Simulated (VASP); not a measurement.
# Quasi-harmonic expansion of Cu (Copper), part 2 of 6

Wanted: volume, bulk modulus and heat capacity of Cu (Copper) against temperature. The start is a cell from a database of measured crystal structures.

VASP 6.6.1; PBEsol; plane waves and PAW (Cu).

So far. Step 3 (Second relaxation): Little changed from the start: no atom moved by 0.005 Å and no cell edge by 0.1 %.

### 4. Static energy at fixed volume, volume scale 1

Each volume needs its static energy, with shape and atoms relaxed at that volume.

The input, INCAR:

```
SYSTEM = Cu
PREC = Accurate
ENCUT = 400
EDIFF = 1E-08
NELM = 100
ISMEAR = 1
SIGMA = 0.15
LREAL = .FALSE.
ALGO = Normal
GGA = PS
NBANDS = 11
LASPH = .TRUE.
LORBIT = 11
LWAVE = .FALSE.
LCHARG = .FALSE.
KPAR = 16
IBRION = 2
NSW = 30
ISIF = 4
EDIFFG = -0.002
```

The input, POSCAR:

```
Cu
1.0
    0.0000000000      1.7820127308      1.7820127308
    1.7820127308      0.0000000000      1.7820127308
    1.7820127308      1.7820127308      0.0000000000
Cu
1
Direct
    0.0000000000      0.0000000000      0.0000000000
```

The input, KPOINTS:

```
Automatic mesh
0
Gamma
16 16 16
0 0 0
```

Potentials, in the order of the species: Cu (PBE family, release 64).

Started as:

```bash
$ mpirun -np 16 vasp_std
```

The program printed:

```text
[... set-up lines as in an earlier step ...]
 entering main loop
       N       E                     dE             d eps       ncg     rms          rms(c)
DAV:   1     0.350586301690E+02    0.35059E+02   -0.46996E+03  3482   0.139E+03
DAV:   2    -0.457789661592E+01   -0.39637E+02   -0.36927E+02  3268   0.184E+02
DAV:   3    -0.539929441485E+01   -0.82140E+00   -0.81871E+00  3642   0.337E+01
DAV:   4    -0.540423006935E+01   -0.49357E-02   -0.49352E-02  3531   0.225E+00
DAV:   5    -0.540428243207E+01   -0.52363E-04   -0.52362E-04  3669   0.233E-01    0.841E+00
DAV:   6    -0.473795333249E+01    0.66633E+00   -0.17699E+01  3690   0.848E+01    0.413E+00
DAV:   7    -0.432344474429E+01    0.41451E+00   -0.26644E+00  3676   0.327E+01    0.586E-01
DAV:   8    -0.431071349327E+01    0.12731E-01   -0.55282E-03  3651   0.120E+00    0.324E-01
DAV:   9    -0.430881090253E+01    0.19026E-02   -0.10760E-02  3736   0.188E+00    0.250E-02
DAV:  10    -0.430881684478E+01   -0.59422E-05   -0.40773E-05  4564   0.111E-01    0.616E-03
DAV:  11    -0.430881775997E+01   -0.91519E-06   -0.68976E-07  3821   0.164E-02    0.321E-04
DAV:  12    -0.430881776090E+01   -0.92905E-09   -0.85201E-09  2441   0.153E-03
   1 F= -.43088178E+01 E0= -.43088314E+01  d E =-.430882E+01
 curvature:   0.00 expect dE= 0.000E+00 dE for cont linesearch  0.000E+00
 trial: gam= 0.00000 g(F)=  0.118E-62 g(S)=  0.559E-34 ort = 0.000E+00 (trialstep = 0.100E+01)
 search vector abs. value=  0.100E-09
 reached required accuracy - stopping structural energy minimisation
```

It took 1.4 s on 16 MPI ranks of AMD EPYC 9R45, shared host; peak memory 1.4 GiB.

From OUTCAR (step 4):

```text
  LATTYP: Found a face centered cubic cell.
 ALAT       =     3.5640254616

The static configuration has the point symmetry O_h .

 Found    145 irreducible k-points:

   NELECT =      11.0000    total number of electrons

 E-fermi :   7.8955

 k-point     1 :       0.0000    0.0000    0.0000
  band No.  band energies     occupation
    ...
      2       4.7846      2.00000
      3       4.7846      2.00000
      4       4.7846      2.00000
      5       5.6733      2.00000
      6       5.6733      2.00000
      7      30.8619      0.00000
      8      33.8062      0.00000
      9      33.8062      0.00000
     10      33.8062      0.00000
     11      36.3254      0.00000

 k-point     2 :       0.0625    0.0000    0.0000
  band No.  band energies     occupation
    ...
      2       4.7518      2.00000
      3       4.8133      2.00000
      4       4.8133      2.00000
      5       5.6618      2.00000
      6       5.6618      2.00000
      7      30.0585      0.00000
      8      32.1975      0.00000
      9      33.3562      0.00000
     10      33.3563      0.00000
     11      36.9751      0.00000

  Total       -0.0034620     -0.0034620     -0.0034620      0.0000000      0.0000000      0.0000000
  in kB       -0.4900828     -0.4900828     -0.4900828      0.0000000      0.0000000      0.0000000
  external PRESSURE =      -0.4900828 kB  Pullay stress =       0.0000000 kB

  energy-cutoff  :      400.00
  volume of cell :       11.32
      direct lattice vectors                 reciprocal lattice vectors
     0.000000000  1.782012731  1.782012731    -0.280581609  0.280581609  0.280581609
     1.782012731  0.000000000  1.782012731     0.280581609 -0.280581609  0.280581609
     1.782012731  1.782012731  0.000000000     0.280581609  0.280581609 -0.280581609

 POSITION                                       TOTAL-FORCE (eV/Angst)
 -----------------------------------------------------------------------------------
      0.00000      0.00000      0.00000        -0.000000      0.000000      0.000000
 -----------------------------------------------------------------------------------
    total drift:                                0.000000     -0.000000      0.000000

  FREE ENERGIE OF THE ION-ELECTRON SYSTEM (eV)
  ---------------------------------------------------
  free  energy   TOTEN  =        -4.3088177609 eV

  energy  without entropy=       -4.3088588156  energy(sigma->0) =       -4.30883145

[... 8 parts as in an earlier step ...]

[... 5 further parts left out ...]
```

CONTCAR:

```
Cu
   1.00000000000000
     0.0000000000000000    1.7820127308000000    1.7820127308000000
     1.7820127308000000    0.0000000000000000    1.7820127308000000
     1.7820127308000000    1.7820127308000000    0.0000000000000000
  Cu
     1
Direct
     0.0000000000000000    0.0000000000000000    0.0000000000000000
```

Little changed from the start: no atom moved by 0.005 Å and no cell edge by 0.1 %.

Numbers from this step:

```
electronic steps : 12
pressure         : -0.04901 GPa
```

### 5. Force constants in the supercell, volume scale 1

System of this step: Cu (Copper). The cell holds 64 atoms: 64 Cu. Its edges and angles: a = 10.081 Å, b = 10.081 Å, c = 10.081 Å, α = 60.0°, β = 60.0°, γ = 60.0°. It derives from Cu (Copper), repeated 4×4×4.

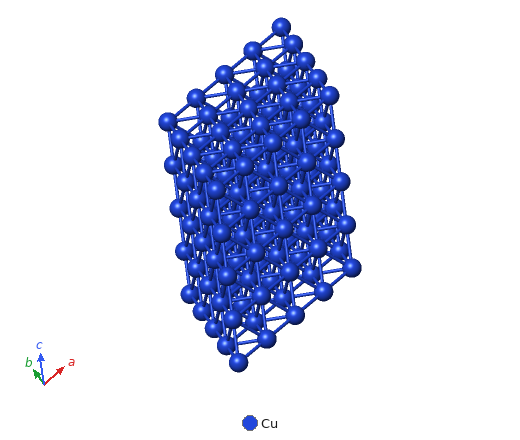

The cell of this step (copper blue). Some periodic images of atoms are drawn too.

Small displacements in a supercell give the force constants. They are interpolated to a mesh of wave vectors without the zone centre, which gives the lowest and highest frequency on that mesh and the vibrational free energy at this volume.

The input, INCAR:

```
SYSTEM = Cu
PREC = Accurate
ENCUT = 400
EDIFF = 1E-07
NELM = 100
ISMEAR = 1
SIGMA = 0.15
LREAL = Auto
ALGO = Normal
GGA = PS
LASPH = .TRUE.
LWAVE = .FALSE.
LCHARG = .FALSE.
KPAR = 16
IBRION = 6
NSW = 1
NFREE = 2
POTIM = 0.015
ISIF = 0
ADDGRID = .TRUE.
```

The input, POSCAR:

```
Cu
1.0
    0.0000000000      7.1280509232      7.1280509232
    7.1280509232      0.0000000000      7.1280509232
    7.1280509232      7.1280509232      0.0000000000
Cu
64
Direct
    0.0000000000      0.0000000000      0.0000000000
    0.0000000000      0.0000000000      0.2500000000
    0.0000000000      0.0000000000      0.5000000000
    0.0000000000      0.0000000000      0.7500000000
    0.0000000000      0.2500000000      0.0000000000
    0.0000000000      0.2500000000      0.2500000000
    0.0000000000      0.2500000000      0.5000000000
    0.0000000000      0.2500000000      0.7500000000
    0.0000000000      0.5000000000      0.0000000000
    0.0000000000      0.5000000000      0.2500000000
    0.0000000000      0.5000000000      0.5000000000
    0.0000000000      0.5000000000      0.7500000000
    0.0000000000      0.7500000000      0.0000000000
    0.0000000000      0.7500000000      0.2500000000
    0.0000000000      0.7500000000      0.5000000000
    0.0000000000      0.7500000000      0.7500000000
    0.2500000000      0.0000000000      0.0000000000
    0.2500000000      0.0000000000      0.2500000000
    0.2500000000      0.0000000000      0.5000000000
    0.2500000000      0.0000000000      0.7500000000
    0.2500000000      0.2500000000      0.0000000000
    0.2500000000      0.2500000000      0.2500000000
    0.2500000000      0.2500000000      0.5000000000
    0.2500000000      0.2500000000      0.7500000000
    0.2500000000      0.5000000000      0.0000000000
    0.2500000000      0.5000000000      0.2500000000
    0.2500000000      0.5000000000      0.5000000000
    0.2500000000      0.5000000000      0.7500000000
    0.2500000000      0.7500000000      0.0000000000
    0.2500000000      0.7500000000      0.2500000000
    0.2500000000      0.7500000000      0.5000000000
    0.2500000000      0.7500000000      0.7500000000
    0.5000000000      0.0000000000      0.0000000000
    0.5000000000      0.0000000000      0.2500000000
    0.5000000000      0.0000000000      0.5000000000
    0.5000000000      0.0000000000      0.7500000000
    0.5000000000      0.2500000000      0.0000000000
    0.5000000000      0.2500000000      0.2500000000
    0.5000000000      0.2500000000      0.5000000000
    0.5000000000      0.2500000000      0.7500000000
    0.5000000000      0.5000000000      0.0000000000
    0.5000000000      0.5000000000      0.2500000000
    0.5000000000      0.5000000000      0.5000000000
    0.5000000000      0.5000000000      0.7500000000
    0.5000000000      0.7500000000      0.0000000000
    0.5000000000      0.7500000000      0.2500000000
    0.5000000000      0.7500000000      0.5000000000
    0.5000000000      0.7500000000      0.7500000000
    0.7500000000      0.0000000000      0.0000000000
    0.7500000000      0.0000000000      0.2500000000
    0.7500000000      0.0000000000      0.5000000000
    0.7500000000      0.0000000000      0.7500000000
    0.7500000000      0.2500000000      0.0000000000
    0.7500000000      0.2500000000      0.2500000000
    0.7500000000      0.2500000000      0.5000000000
    0.7500000000      0.2500000000      0.7500000000
    0.7500000000      0.5000000000      0.0000000000
    0.7500000000      0.5000000000      0.2500000000
    0.7500000000      0.5000000000      0.5000000000
    0.7500000000      0.5000000000      0.7500000000
    0.7500000000      0.7500000000      0.0000000000
    0.7500000000      0.7500000000      0.2500000000
    0.7500000000      0.7500000000      0.5000000000
    0.7500000000      0.7500000000      0.7500000000
```

The input, KPOINTS:

```
Automatic mesh
0
Gamma
4 4 4
0 0 0
```

Started as:

```bash
$ mpirun -np 16 vasp_std
```

The program printed:

```text
[banner, memory and clock lines left out]
running   16 mpi-ranks, on    1 nodes
 distrk:  each k-point on    1 cores,   16 groups
 distr:  one band on    1 cores,    1 groups

 POSCAR found type information on POSCAR Cu
 POSCAR found :  1 types and      64 ions
 [... a notice as in an earlier step ...]

 [... a notice as in an earlier step ...]

 LDA part: xc-table for (Slater+PW92), standard interpolation
 POSCAR, INCAR and KPOINTS ok, starting setup
 FFT: planning ... GRIDC
 FFT: planning ... GRID_SOFT
 FFT: planning ... GRID
 WAVECAR not read
 entering main loop
       N       E                     dE             d eps       ncg     rms          rms(c)
DAV:   1     0.750125308601E+04    0.75013E+04   -0.22407E+05  6752   0.250E+03
DAV:   2     0.120551650265E+04   -0.62957E+04   -0.60863E+04  6752   0.598E+02
DAV:   3    -0.208158813540E+03   -0.14137E+04   -0.13170E+04  6752   0.291E+02
DAV:   4    -0.342226004104E+03   -0.13407E+03   -0.12459E+03  7088   0.119E+02
DAV:   5    -0.345806416656E+03   -0.35804E+01   -0.35601E+01  7440   0.239E+01    0.672E+01
DAV:   6    -0.299307474852E+03    0.46499E+02   -0.70601E+02  7432   0.140E+02    0.317E+01
DAV:   7    -0.276402231071E+03    0.22905E+02   -0.12229E+02  7608   0.576E+01    0.331E+00
DAV:   8    -0.276044655869E+03    0.35758E+00   -0.37668E+00  7792   0.672E+00    0.372E+00
DAV:   9    -0.275802757959E+03    0.24190E+00   -0.68750E-01  7168   0.436E+00    0.141E-01
DAV:  10    -0.275805336681E+03   -0.25787E-02   -0.38560E-02  7744   0.545E-01    0.665E-02
DAV:  11    -0.275805391533E+03   -0.54852E-04   -0.63933E-04  9016   0.609E-02    0.272E-02
DAV:  12    -0.275805420885E+03   -0.29352E-04   -0.43087E-05  9352   0.265E-02    0.815E-03
DAV:  13    -0.275805422559E+03   -0.16740E-05   -0.39257E-06  7736   0.937E-03    0.180E-03
DAV:  14    -0.275805421817E+03    0.74206E-06   -0.17345E-07  4896   0.119E-03    0.968E-04
DAV:  15    -0.275805421478E+03    0.33934E-06   -0.52953E-08  3680   0.112E-03    0.309E-05
DAV:  16    -0.275805421452E+03    0.25437E-07   -0.15451E-08  3648   0.271E-04
   1 F= -.27580542E+03 E0= -.27580630E+03  d E =0.262826E-02
 Found     1 degrees of freedom:
 Finite differences POTIM= 0.01500 DOF=   1
 bond charge predicted
       N       E                     dE             d eps       ncg     rms          rms(c)
DAV:   1    -0.275802584054E+03    0.28374E-02   -0.12726E+00 11240   0.180E+00    0.737E-02
DAV:   2    -0.275804706816E+03   -0.21228E-02   -0.22174E-02 16568   0.510E-01    0.924E-02
DAV:   3    -0.275804673616E+03    0.33200E-04   -0.64952E-04 11712   0.228E-01    0.662E-02
DAV:   4    -0.275804632102E+03    0.41514E-04   -0.10253E-04 12872   0.830E-02    0.554E-02
DAV:   5    -0.275804566639E+03    0.65463E-04   -0.20371E-04 19600   0.112E-01    0.265E-02
DAV:   6    -0.275804557882E+03    0.87566E-05   -0.34797E-05 12104   0.112E-01    0.110E-02
DAV:   7    -0.275804556475E+03    0.14072E-05   -0.11167E-05 14056   0.274E-02    0.480E-03
DAV:   8    -0.275804556431E+03    0.43990E-07   -0.33210E-06 12192   0.141E-02    0.313E-03
DAV:   9    -0.275804556348E+03    0.82960E-07   -0.10730E-06 13616   0.824E-03    0.120E-03
DAV:  10    -0.275804556304E+03    0.43990E-07   -0.13015E-07  6420   0.439E-03
   2 F= -.27580456E+03 E0= -.27580543E+03  d E =0.262923E-02
 Finite differences progress:
  Degree of freedom:   1/  1
  Displacement:        1/  2
  Total:               1/  2
 bond charge predicted
       N       E                     dE             d eps       ncg     rms          rms(c)
DAV:   1    -0.275797349076E+03    0.72073E-02   -0.44350E+00 11214   0.331E+00    0.153E-01
DAV:   2    -0.275805159046E+03   -0.78100E-02   -0.82315E-02 16656   0.101E+00    0.199E-01
DAV:   3    -0.275804991811E+03    0.16724E-03   -0.33231E-03 11674   0.541E-01    0.130E-01
DAV:   4    -0.275804806377E+03    0.18543E-03   -0.56826E-04 12560   0.158E-01    0.102E-01
DAV:   5    -0.275804595213E+03    0.21116E-03   -0.78631E-04 19856   0.260E-01    0.527E-02
DAV:   6    -0.275804558605E+03    0.36609E-04   -0.15740E-04 12216   0.233E-01    0.150E-02
DAV:   7    -0.275804557462E+03    0.11429E-05   -0.40760E-05 13920   0.379E-02    0.972E-03
DAV:   8    -0.275804556925E+03    0.53646E-06   -0.97468E-06 11816   0.296E-02    0.629E-03
DAV:   9    -0.275804556419E+03    0.50598E-06   -0.45116E-06 18936   0.156E-02    0.222E-03
DAV:  10    -0.275804556311E+03    0.10822E-06   -0.53507E-07 11578   0.788E-03    0.130E-03
DAV:  11    -0.275804556295E+03    0.15920E-07   -0.34959E-07  9398   0.638E-03
   3 F= -.27580456E+03 E0= -.27580543E+03  d E =0.262922E-02
 Finite differences progress:
  Degree of freedom:   1/  1
  Displacement:        2/  2
  Total:               2/  2
```

Elapsed: 21 min, on 16 MPI ranks; peak memory 51 GiB; 5.6 h of CPU time.

(Continued in part 3 of 6.)

[Lines on the potential files, build, host, timing and source positions are cut from VASP's logs without a mark.]

[Logs are printed without paths, hosts, clocks, repeated set-up lines and the standing remarks that a program may print on its own settings, such as how far it seeks lower states.]

[Hosts, paths, dates, database ids (printed as entryN), source tags and the programs' standing remarks are cut or masked in the printed files.]

[In band tables of VASP the shares of atoms and orbitals are scaled to a sum of 1 inside the atoms' spheres.]
